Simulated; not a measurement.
# TiAl: symmetry broken, then relaxed

Aim: for TiAl, disturb the structure and relax it again.

Computed with an electronic-structure code (DFT PBEsol, scalar-relativistic, plane waves, PAW, unless a step's input says otherwise).

1 further run of the same task is left out (set aside as unsound or not needed).

## (1) The structure to begin with

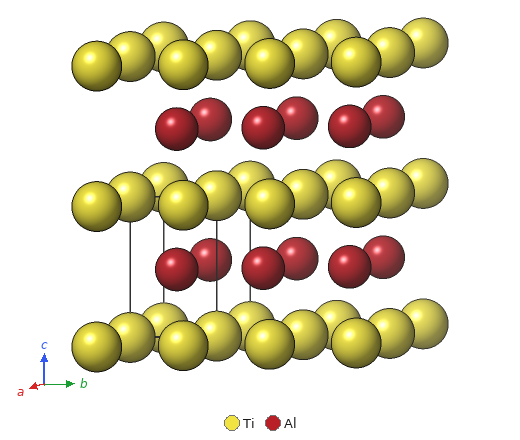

Start, viewed slightly off an axis; titanium yellow, aluminium red. 2×3×2 cells are drawn. Atoms on the faces are drawn again on the opposite ones.

Structure file:

```
CELL_PARAMETERS angstrom
2.84782 0.00000 0.00000
-1.42391 2.46629 0.00000
0.00000 0.00000 4.61994
ATOMIC_POSITIONS crystal
Ti 0.00000 0.00000 0.00000
Al 0.33333 0.66667 0.50000
```

It goes back to an entry of the Materials Project, which need not be the stable form.

It is the result of an earlier relaxation at this level (volume 16.22 Å³/atom; gap on the mesh: none (metal)).

## (2) The reference cell

The reference gives a free energy of -2998.9588 eV, pressure -0.01 GPa, largest force 0.000 eV/Å and gap on the mesh none (metal). It was computed beforehand with the settings of the runs below.

## (3) The disturbance

All atoms moved at random, sigma 0.15 Å a component. Displacements in the unstrained cell, with the mean shift removed:

```csv
atom,ux (Å),uy (Å),uz (Å)
Ti1,-0.007,-0.055,-0.196
Al2,0.007,0.055,0.196
```

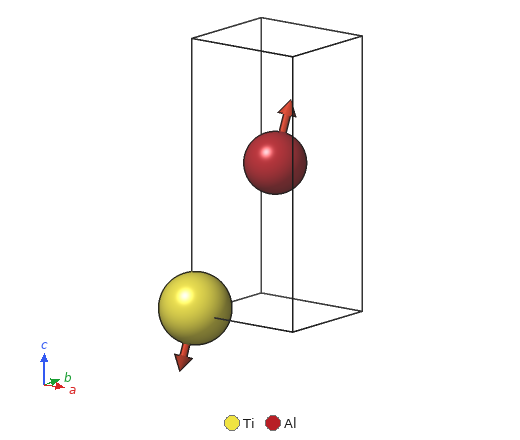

The displacements as arrows, enlarged. Each atom of the cell is drawn once.

## (4) Single point of the disturbed structure

Input file input.yaml:

```yaml
crystal:
  lattice:
    - [2.8478212843, 0.0, 0.0]
    - [-1.4239106421, 2.4662855776, 0.0]
    - [0.0, 0.0, 4.6199447408]
  atoms:
    - { symbol: Ti, position: [-0.013598047, -0.0224534884, -0.042391146] }
    - { symbol: Al, position: [0.3469313803, 0.6891201551, 0.542391146] }
basis:
  ecutwfc: 420
kpoints:
  mp_grid: { grid: [12, 12, 8] }
hamiltonian:
  xc: pbesol
scf:
  occupations: { method: gaussian, width: 0.15 }
output:
  forces: true
  stress: true
  eigenvalues: true
```

Launch:

```bash
dft run input.yaml --threads 1 --pin off --max-ram 2560MiB --backend cpu --events-out ev --progress --plain --runs-dir out
```

What it wrote (excerpt; [...] marks lines left out):

```text
Warning: RAYON_NUM_THREADS=1 ignored (pool sized by the plan → 1); use --threads N
[...]
Pseudopotentials: kind: paw
Pseudopotential: Ti, paw, valence charge 12, recommended cutoff 420 eV (normal), Ti.paw
Pseudopotential: Al, paw, valence charge 3, recommended cutoff 420 eV (normal), Al.paw
Functional definition: PBEsol
[...]
Crystal: 2 atoms, lattice volume = 32.448 Å³
Basis set: ecut = 420 eV, 627 PW (Γ), exchange–correlation on 40×40×64 points (8 copies of the dense FFT grid, shifted against one another)
Bands: 12, of which v1, the nominal top of the filled ones, is band 8 counted from 1 (7 counted from 0)
Symmetry: 1 space group operations
Space group: P1 (ITA 1), of the structure as read, at distance tolerance 3.2e-5 Å
k-points: 580 of 1152 (time reversal used)
[...]
SCF iter   1: F=—  HF=-2998.346343 eV  |F-HF|=—  |Δ(HF+E_count)|=         —  Δρ=8.77e-3  dr2=3.44e-2  ethr=1.77e-3  ⟨swp⟩=5.1  Hψ=35558  notcnv=0
[...]
SCF iter   7: F=-2998.339597 eV  HF=-2998.339597 eV  |F-HF|=6.78e-9  |Δ(HF+E_count)|=   9.90e-8  Δρ=4.92e-6  dr2=1.13e-8  ethr=6.67e-10  ⟨swp⟩=2.8  Hψ=22736  notcnv=0
[...]
SCF converged after 7 iterations
Free energy (F): -2998.339597 eV
[...]
E sigma→0 (E₀):  -2998.324872 eV
Entropy (-TS):   -0.029452 eV (-14.726 meV/atom)
Fermi energy:    10.641815 eV
[...]
--- Forces (eV/Å), atoms counted from 1 ---
  atom   1  Ti     0.05517590     0.30103550     3.30378523
  atom   2  Al    -0.05517654    -0.30103813    -3.30372142
[...]
--- Stress (GPa, compression-positive) ---
        8.223398       0.311620       0.334495
        0.311620       2.627908       1.788881
        0.334495       1.788881      13.497045
  P = ⅓ Tr σ = 8.1161 GPa (81.161 kbar)
--- Band table (eV; the first three rows and the last of 580) ---
  k-point 0: bands = ["-45.4775", "-21.9317", "-21.4969", "-21.4924", "1.6808", "8.0730", "9.3162", "11.8446", "11.8676", "13.3532", "13.4320", "14.7469"]
[...]
```

It took 24 s on 1 thread of Arm Neoverse V2, shared host; peak memory 0.54 GiB.

(Part 1 of 2 ends here.)
